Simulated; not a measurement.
**BP (F-43m):H_i (antibonding, by P), thermodynamic levels from a 54-atom cell**

Charge states of H_i (antibonding, by P) in BP (F-43m), set against the band edges. Model: a cell of 54 host atoms with 1 H put in.

Program: an electronic-structure code. Level of theory: place-levels on HSE06 runs: charge-transition levels and formation energies with image-charge correction and potential alignment at the atomic sites; PAW set soft_1. Results are calculated unless marked as measured.

In doubt: a hybrid run on one k-point (in some of the runs), which bears on gaps, levels and energies.

## 1. The starting structure

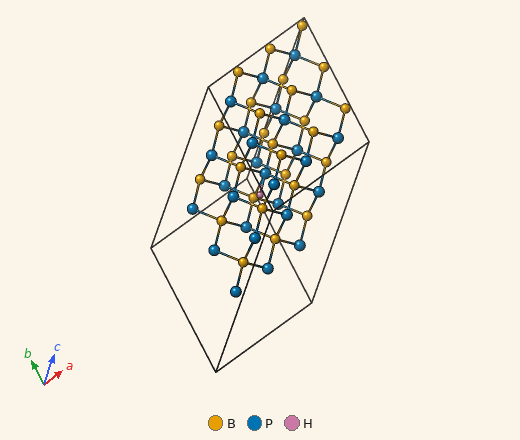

Start, viewed from a free direction; boron orange, phosphorus blue, hydrogen pink.

The cell holds 55 atoms: 27 B, 27 P and 1 H. Its edges and angles: a = 9.623 Å, b = 9.623 Å, c = 9.623 Å, α = 60.0°, β = 60.0°, γ = 60.0°. It derives from BP (space group F-43m). Nearest the centre at fractional (0.189, 0.523, 0.523): H55 at 0.00 Å, P10 at 1.43 Å, B17 at 2.01 Å, B29 at 2.01 Å, B33 at 2.01 Å, P46 at 2.20 Å, P8 at 2.20 Å, P4 at 2.20 Å.

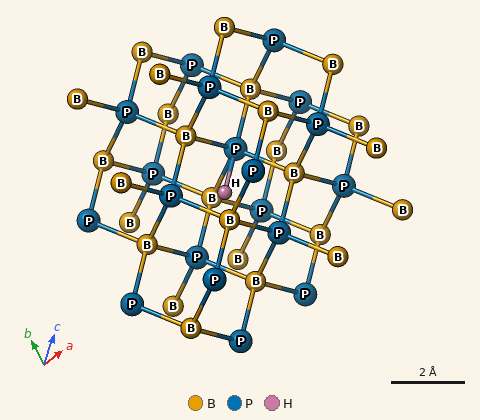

The atoms within 5 Å of the centre.

Coordinates:

```xyz
55
Lattice="0.0000 6.8046 6.8046 6.8046 0.0000 6.8046 6.8046 6.8046 0.0000" Properties=species:S:1:pos:R:3 pbc="T T T"
B     0.0000    0.0000    0.0000
P     3.4023    3.4023    3.4023
B     2.2682    2.2682    0.0000
P     5.6705    5.6705    3.4023
B     4.5364    4.5364    0.0000
P     7.9386    7.9386    3.4023
B     2.2682    0.0000    2.2682
P     5.6705    3.4023    5.6705
B     4.5364    2.2682    2.2682
P     7.9386    5.6705    5.6705
B     6.8046    4.5364    2.2682
P    10.2068    7.9386    5.6705
B     4.5364    0.0000    4.5364
P     7.9386    3.4023    7.9386
B     6.8046    2.2682    4.5364
P    10.2068    5.6705    7.9386
B     9.0727    4.5364    4.5364
P    12.4750    7.9386    7.9386
B     0.0000    2.2682    2.2682
P     3.4023    5.6705    5.6705
B     2.2682    4.5364    2.2682
P     5.6705    7.9386    5.6705
B     4.5364    6.8046    2.2682
P     7.9386   10.2068    5.6705
B     2.2682    2.2682    4.5364
P     5.6705    5.6705    7.9386
B     4.5364    4.5364    4.5364
P     7.9386    7.9386    7.9386
B     6.8046    6.8046    4.5364
P    10.2068   10.2068    7.9386
B     4.5364    2.2682    6.8046
P     7.9386    5.6705   10.2068
B     6.8046    4.5364    6.8046
P    10.2068    7.9386   10.2068
B     9.0727    6.8046    6.8046
P    12.4750   10.2068   10.2068
B     0.0000    4.5364    4.5364
P     3.4023    7.9386    7.9386
B     2.2682    6.8046    4.5364
P     5.6705   10.2068    7.9386
B     4.5364    9.0727    4.5364
P     7.9386   12.4750    7.9386
B     2.2682    4.5364    6.8046
P     5.6705    7.9386   10.2068
B     4.5364    6.8046    6.8046
P     7.9386   10.2068   10.2068
B     6.8046    9.0727    6.8046
P    10.2068   12.4750   10.2068
B     4.5364    4.5364    9.0727
P     7.9386    7.9386   12.4750
B     6.8046    6.8046    9.0727
P    10.2068   10.2068   12.4750
B     9.0727    9.0727    9.0727
P    12.4750   12.4750   12.4750
H     7.1123    4.8441    4.8441
```

Known beforehand: the electronic dielectric constant, 9.31, and the static one, 9.42, computed on the host (DFPT, PBEsol, on the r2SCAN cell), and a cell off the functional's own equilibrium shifts the ionic part.

The cell's shortest repeat is 9.6 Å.

## 2. What was run first

Levels follow from differences of total energies between charge states, each relaxed by itself.

Each atom starts 0.05 Å or so off its site in a random direction: a symmetric start keeps its symmetry, and would miss off-centre moves and Jahn–Teller distortions. Forces are taken on a 2×2×2 shifted mesh. The cell holds 1 electron more than the neutral one, with a uniform background that keeps it neutral on the whole.

One state's input; the others differ in charge, spin, start and seed, and in occupations where the table says so.

Input file qm1.relax/input.yaml:

```yaml
crystal:
  lattice:
    - [0.0, 2.26818541, 2.26818541]
    - [2.26818541, 0.0, 2.26818541]
    - [2.26818541, 2.26818541, 0.0]
  atoms:
    - { symbol: B, position: [0.0, 0.0, 0.0] }
    - { symbol: P, position: [0.75, 0.75, 0.75] }
  supercell: [3, 3, 3]
  defects:
    - { interstitial: { symbol: H, position: [0.189277, 0.522611, 0.522611] } }
total_charge: -1
basis:
  ecutwfc: 500
  xc_grid: 2
hamiltonian:
  xc: r2scan
  pseudopotentials: { kind: paw, paw: { folder: soft_1 } }
kpoints:
  mp_grid: { grid: [2, 2, 2], shift: [0.5, 0.5, 0.5] }
scf:
  occupations: { method: fixed }
  max_iter: 60
output:
  forces: true
  charged_corrections:
    epsilon: 9.31
    static_epsilon: 9.42
    defect_position: [0.189277, 0.522611, 0.522611]
relax:
  f_tol: 0.02
  max_steps: 60
  random_displacement: { amplitude: 0.05, seed: 8336 }
checkpoint:
  write: "../qm1.relax.run"
  compress: false
  write_wavefunctions: true
  write_every: 100000
```

On the command line:

```sh
dft run input.yaml --threads 8 --pin off --max-ram 18841MiB --backend cpu --events-out ev --progress --plain --runs-dir out
```

Exact exchange opens the gap and lessens the self-interaction that spreads bound carriers; this run is a single point that starts from the saved hybrid relaxation.

The run of this state that the levels use, under HSE06:

Input file qm1.hyb/input.yaml:

```yaml
crystal:
  checkpoint: "../qm1.hrelax.run"
  host: checkpoint
total_charge: -1
basis:
  ecutwfc: 420
  xc_grid: 2
hamiltonian:
  xc: hse06
  pseudopotentials: { kind: paw, paw: { folder: soft_1 } }
kpoints:
  mp_grid: { grid: [2, 2, 2], shift: [0.5, 0.5, 0.5] }
scf:
  occupations: { method: fixed }
  max_iter: 60
output:
  forces: true
  charged_corrections:
    epsilon: 9.31
    static_epsilon: 9.42
    defect_position: [0.189277, 0.522611, 0.522611]
  eigenvalues: true
  eigenstates: { localisation: true }
  populations: true
checkpoint:
  read: "../qm1.hrelax.run"
  write: "../qm1.hyb.run"
  compress: false
  write_wavefunctions: false
  write_every: 100000
```

Relaxations under r2SCAN at a 2×2×2 shifted mesh; times on 8 threads of Arm Neoverse V1, shared host:

```tsv
charge	moment (μB)	occupations	outcome	steps	largest displacement against the far atoms (Å)	time
−1	0	fixed	converged	6	0.54	86 s
0	1	fixed	converged	7	0.51	4.1 min
+1	0	fixed	converged	13	1.01	2.6 min
```

Relaxations under HSE06 at one point at (¼, ¼, ¼); times on 8 threads of Arm Neoverse V1, shared host:

```tsv
charge	moment (μB)	occupations	outcome	steps	largest displacement against the far atoms (Å)	time
−1	0	fixed	converged	4	0.60	2 min
0	1	fixed	converged	3	0.52	3.7 min
+1	0	fixed	converged	5	0.94	2.4 min
```

Single points under HSE06 at a 2×2×2 shifted mesh; times on 8 threads of Arm Neoverse V1, shared host:

```tsv
charge	moment (μB)	occupations	outcome	time
−1	0	fixed	converged	1.8 min
0	1	fixed	converged	6.8 min
+1	0	fixed	converged	3.7 min
```

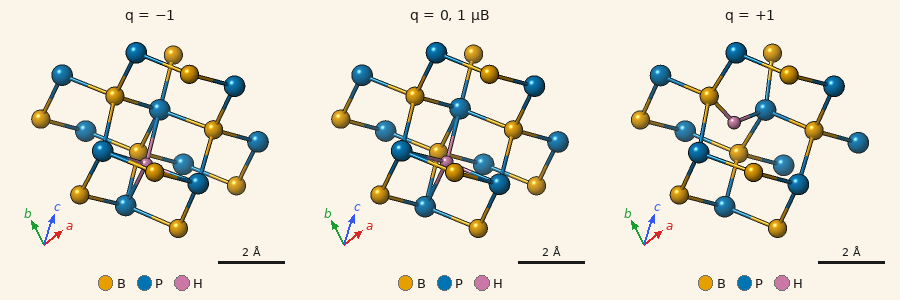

The structures near the centre after relaxation with HSE06, by charge.

Distances (Å) from H55 to the nearest atoms after relaxation with HSE06:

```tsv
charge	moment (μB)	1.	2.	3.	4.	5.	6.
−1	0	P 1.90	P 1.90	P 1.90	P 1.98	B 2.24	B 2.24
0	1	P 1.94	P 1.97	P 1.97	P 1.97	B 2.28	B 2.28
+1	0	B 1.26	P 1.52	P 2.06	B 2.43	B 2.47	P 2.72
```

## 3. Placing the levels, HSE06

A charged cell interacts with its images and the background, and its potential has another zero than the host's. place-levels removes the first by a point-charge model, screened by the static dielectric constant since the ions have relaxed around the charge, and the second by comparing potentials at atoms far from the defect.

The host is a run of the defect-free crystal in the same cutoffs, grids and k-points, so that basis and sampling errors cancel in part in the differences. The host is run in a cell of 2 atoms on a matching mesh. Its band edges are searched through the zone by a band path, so the gap is smaller than, or equal to, that on the mesh. Chemical potentials are energies per atom of H (H2 molecule), run with the same functional and cutoff.

Input file levels.hyb.yaml:

```yaml
host:
  run: host.hyb.run
states: [qm1.hyb.run, q0_M1.hyb.run, qp1.hyb.run]
geometry_from:
  qm1.hyb.run: qm1.hrelax.run
  q0_M1.hyb.run: q0_M1.hrelax.run
  qp1.hyb.run: qp1.hrelax.run
  host.hyb.run: host.hrelax.run
chemical_potentials:
  H:
    energy: -15.897342
    dataset: "<sha256 of the dataset>"
```

On the command line:

```sh
dft place-levels levels.hyb.yaml -- --threads 8 --pin off --max-ram 18841MiB
```

Numbers of over 12 decimals in the logs are rounded to 6 here.

Log:

```text
[... repeated set-up lines and file paths are left out, and long positions are rounded to six places ...]
(+1/0) 1.112 eV above the valence edge, 0.754 eV under the conduction edge; not on the lower envelope
(0/-1) 0.987 eV above the valence edge, 0.880 eV under the conduction edge; not on the lower envelope
(+1/-1) 1.050 eV above the valence edge, 0.817 eV under the conduction edge: charges between them are lowest nowhere
formation energy of charge +1: +1.877 eV with the Fermi level at the valence edge
formation energy of charge 0: +2.990 eV with the Fermi level at the valence edge
formation energy of charge -1: +3.976 eV with the Fermi level at the valence edge
  edges by hse06, gap 1.866 eV; the host is sampled to repeats of 19.25 Å
  the defect's cells are sampled to repeats of 19.25 Å, like sampling
  charge +1: -24677.5740 eV with its correction of +0.291 eV, at epsilon 9.42, aligned at sites: +0.0330 eV, mean over 15 atomic sites at or beyond 4.81 Å from the defect at [0.1893, 0.5226, 0.5226], with -0.001585 for the charge's moments and without [...]
  charge 0: +0.000 eV for its dipole among its images, +0.000 omitted
  charge -1: -24657.6015 eV with its correction of +0.216 eV, at epsilon 9.42, aligned at sites: +0.0417 eV, mean over 15 atomic sites at or beyond 4.81 Å from the defect at [0.1893, 0.5226, 0.5226], with +0.000000 for the charge's moments and without [...]
  of the host: (host) hybrid's levels can ripple along a path where its exchange mesh is coarse, and an extremum then takes the crest, of which none of its warnings tells: converge the edges in the exchange mesh (kpoints.mp_grid)
  of states[2] (qp1.hyb.run): how wide its charge is, is not read beside other atoms or cores, and a band state would take no correction. [...]
  of states[1] (q0_M1.hyb.run): stability_check_not_made; of the run under geometry_from: it set out from the moments of a save, which an earlier run chose (saved_moments_taken); of the run under geometry_from: stability_check_not_made
  of states[0] (qm1.hyb.run): how wide its charge is, is not read beside other atoms or cores, and a band state would take no correction. [...]
```

Wall time 0.2 s (8 threads of Arm Neoverse V1, shared host).

Levels between the charges placed, in eV above the valence top:

```tsv
	gap (eV)	(+1/0)	(0/−1)
HSE06	1.87	1.11	0.99
```

Corrections by state:

```tsv
charge	moment (μB)	image terms and alignment (eV)	band filling (eV)	ε used	over the lowest of its charge, as the program ranks them, band filling apart (eV)
+1	0.0	0.291	-	9.42	0.000
0	1.0	0.000	-	-	0.000
−1	0.0	0.216	-	9.42	0.000
```

From the program's caveats on the states, each cut to its opening words:

- charge +1, −1: how wide its charge is, is not read beside other atoms or cores, and a band state would take no correction
- charge 0 (1 μB): flagged: stability check not made
- charge −1: its alignment with the host at atomic sites is doubtful: the mean over the far sites moves by +0.0596 eV from their farther parts to their nearer, more than [...]
- charge −1: the host's ions (past the first shell or, of a walk that freed a part, those that it held) aren't shown at rest: they stand up to 0.049 Å off their sites, 3.76 [...]

The host's formation energy from the elements is -0.509 eV per atom; it sets how far the chemical potentials can move.

Limit set by the element alone; other compounds of these elements are not counted. Chemical potentials from the elements' reference states: B 0.00 eV, P -1.02 eV, H 0.00 eV. Formation energies (B-rich), with the Fermi level at the valence top and at the conduction bottom (gap 1.87 eV):

```tsv
charge	at valence top (eV)	at conduction bottom (eV)	correction included (eV)
+1	1.88	3.74	0.29
0	2.99	2.99	0.00
−1	3.98	2.11	0.22
```

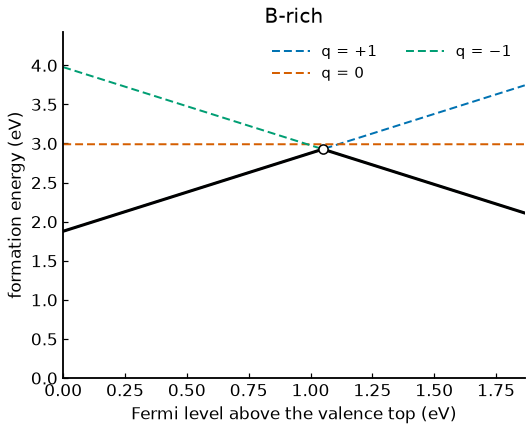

Formation energy against Fermi level; the thick line follows the lowest charge state and circles mark the transition levels.

Limit set by the element alone; other compounds of these elements are not counted. Chemical potentials from the elements' reference states: P 0.00 eV, B -1.02 eV, H 0.00 eV. Formation energies (P-rich), with the Fermi level at the valence top and at the conduction bottom (gap 1.87 eV):

```tsv
charge	at valence top (eV)	at conduction bottom (eV)	correction included (eV)
+1	1.88	3.74	0.29
0	2.99	2.99	0.00
−1	3.98	2.11	0.22
```

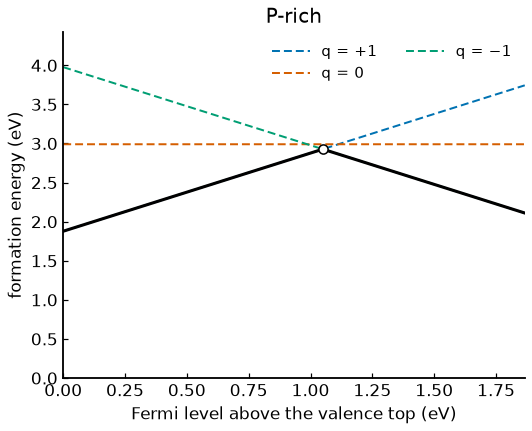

Formation energy against Fermi level; the thick line follows the lowest charge state and circles mark the transition levels.

## 4. Outcome

```
gap of the host                                                          : 1.87 eV (HSE06)
level (plus 1/0)                                                         : 1.11 eV above the valence top, not a change between lowest states
level (0/minus 1)                                                        : 0.99 eV above the valence top, not a change between lowest states
level (plus 1/minus 1)                                                   : 1.05 eV above the valence top
lowest of the charges placed, just above the valence top (0.02 eV)       : +1
lowest of the charges placed, just below the conduction bottom (0.02 eV) : −1
lowest formation energy at mid-gap of the charges run, B-rich            : 2.81 eV
lowest formation energy at mid-gap of the charges run, P-rich            : 2.81 eV
```

In words: Of the charges placed (−1, 0 and +1), the lowest changes at 1.05 eV (+1/−1) above the valence top, in a gap of 1.87 eV. (+1/−1) passes over charge 0, which lies 0.06 eV above the two there; a lower structure or spin state of it, if missed, would change that. Charges above +1 and below −1 were not placed, so these runs say nothing of levels that involve them. States placed: +1 at 0 μB; 0 at 1 μB; −1 at 0 μB. Other spin states or structures, where not listed, weren't placed. At charge +1 the atom put in ends up to 0.9 Å from its starting place, so the name tells the start alone and the levels can join different sites. H is taken at its element; compounds, which aren't counted here, bound the chemical potentials and would shift these formation energies. The program doubts the alignment of potentials for at least one state, a sign that the cell is small. What this leaves open: force components of up to 0.37 eV/Å remain in a run at the final settings.

[Logs are printed without paths, hosts, clocks, repeated set-up lines and the standing remarks that a program may print on its own settings, such as how far it seeks lower states.]

[Hosts, paths, dates, database ids (printed as entryN), source tags and the programs' standing remarks are cut or masked in the printed files.]

[Where a table of states has a column of steps, it counts the stored structures, which are thinned; the runs took as many ionic steps or more.]

[A defect's name tells the site on which it was built; relaxed atoms can leave that site.]

[For some hosts the program warned that the k-mesh of the response run may be too coarse for force constants and the static dielectric constant; such warnings are not shown here.]
